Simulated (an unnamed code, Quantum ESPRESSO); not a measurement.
**SiO2 (001), quartz: a film clamped to its substrate**

A thin film takes the in-plane lattice of its substrate and is free along the normal. How do the free axis and the stress follow the misfit? The strained cell has c along the film normal; unstrained it is a = 4.9503 Å, b = 4.9503 Å, c = 5.4426 Å, α = 90.00°, β = 90.00°, γ = 120.00°, with 9 atoms.

Calculated with the unnamed code, PBEsol, PAW files of the set soft_1, cutoff 600 eV, Fermi–Dirac smearing 0.02 eV, k-mesh 7×7×5, no spin polarisation, no spin-orbit coupling.

Relaxed positions at 0 %:

```
atom       x       y       z
  Si  0.4705  0.0000  0.6667
  Si  0.0000  0.4705  0.3333
  Si  0.5295  0.5295  0.0000
   O  0.4126  0.2667  0.7857
   O  0.7333  0.1459  0.4524
   O  0.8541  0.5874  0.1190
   O  0.2667  0.4126  0.2143
   O  0.1459  0.7333  0.5476
   O  0.5874  0.8541  0.8810
```

```csv
ε∥ (%),a (Å),c (Å),ε⊥ (%),"σ (GPa, tension positive)"
−3,4.8018,5.4769,0.629,−2.68
−2,4.8513,5.4639,0.392,−1.71
0,4.9503,5.4426,0.000,0.00
1,4.9998,5.4329,−0.179,0.76
2,5.0493,5.4250,−0.323,1.45
3,5.0988,5.4210,−0.397,2.04
```

**Question.** A film of this kind shows the reflection with d = c/6 at 2θ = 115.919° (Cu Kα1, λ = 1.5406 Å). What are its in-plane strain and stress?

Least squares with y = y0 + y1 ε + y2 ε² (ε in %) gives ε⊥ = −0.014 + (−0.1736) ε + (0.0140) ε² and σ = 0.01 + (0.788) ε + (−0.036) ε² GPa. The linear terms put the ratio of free to applied strain at −0.174 and the biaxial modulus at 79 GPa.

Bragg's law gives c = 6λ/(2 sin θ) = 5.4523 Å, so ε⊥ = 0.179 %. Solving the quadratic for the root near zero gives ε∥ = −1.02 % and σ = −0.84 GPa. The run was made at −1 % and its stress is −0.82 GPa.

With c as the unique axis, zero normal stress gives ε⊥/ε∥ = −2C13/C33 for relaxed atoms, so 2C13/C33 is about 0.17.

The negative ε² term means that the crystal stiffens in compression and softens in tension.

The same fit over all rows at other levels or in other programs gives the strain ratio = −0.180 with PBEsol (Quantum ESPRESSO, GBRV) and −0.163 with PBEsol (Quantum ESPRESSO, PseudoDojo).

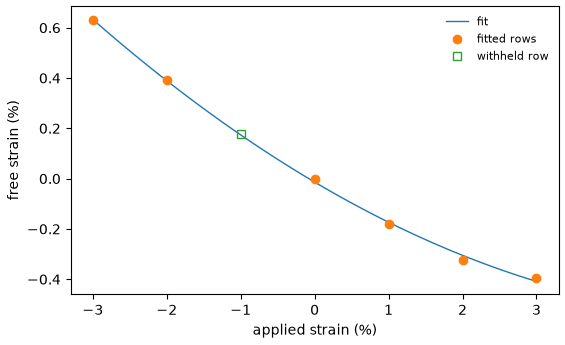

The fitted law, the rows behind it and the withheld row.

Wall times in the study that this comes from, which may hold more runs than are used here (PBEsol, SiO2, 9 atoms, k-mesh 7×7×5), on shared hosts:

| program | run | cutoff | hardware | runs | wall time |
| --- | --- | --- | --- | --- | --- |
| unnamed code | cell relaxation | 600 eV | 4 threads of Arm Neoverse V1 | 1 | 27 s |
| unnamed code | cell relaxation and bands | 600 eV | 4 threads of Arm Neoverse V1 | 7 | 20 to 42 s each |

[Logs are printed without paths, hosts, clocks, repeated set-up lines and the standing remarks that a program may print on its own settings, such as how far it seeks lower states.]

[This study's Quantum ESPRESSO runs used version 7.5.]
